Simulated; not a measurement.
# ZnO: the gap under uniform expansion and compression

Zincite (ZnO), hexagonal, space group P6₃mc (No. 186), with a = 3.235 Å and c = 5.211 Å. The volume was set and the cell shape and atoms relaxed; bands by the unnamed code with r²SCAN. The gap is that between the band edges, searched over the whole zone.

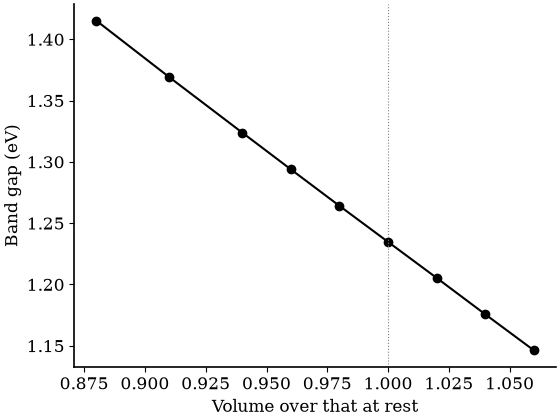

Around the cell at rest the gap narrows as the crystal expands: dE_g/d(ln V) is −1.5 eV, or 10 meV/GPa. The gap is direct, at Γ, at every volume shown. Gaps from r²SCAN tend to fall short of measured ones.

Unless a measurement is named, the values are calculated.

Measured cost of this study's runs, whether or not they are used above (unnamed code, r2SCAN, ZnO, 4 atoms, cutoff 600 eV), all on 4 threads of Intel Xeon at 2.50GHz (Skylake/Cascade Lake), shared host:

| run | k-mesh | dense mesh | runs | wall time |
| --- | --- | --- | --- | --- |
| SCF | 6×6×4 | – | 1 | 4.4 s |
| cell relaxation | 9×9×4 | – | 11 | 14 to 39 s each |
| SCF, dense-mesh levels and bands, from a saved state | 9×9×4 | 18×18×8 | 7 | 23 to 26 s each |
| SCF and states at listed k-points, from a saved state | 9×9×4 | – | 9 | 14 to 17 s each |
| SCF, dense-mesh levels and bands, from a saved state | 9×9×4 | 12×12×8 | 2 | 17 to 18 s each |

Each time is that of one step. Some steps read the files of earlier runs, which need not all be listed here.
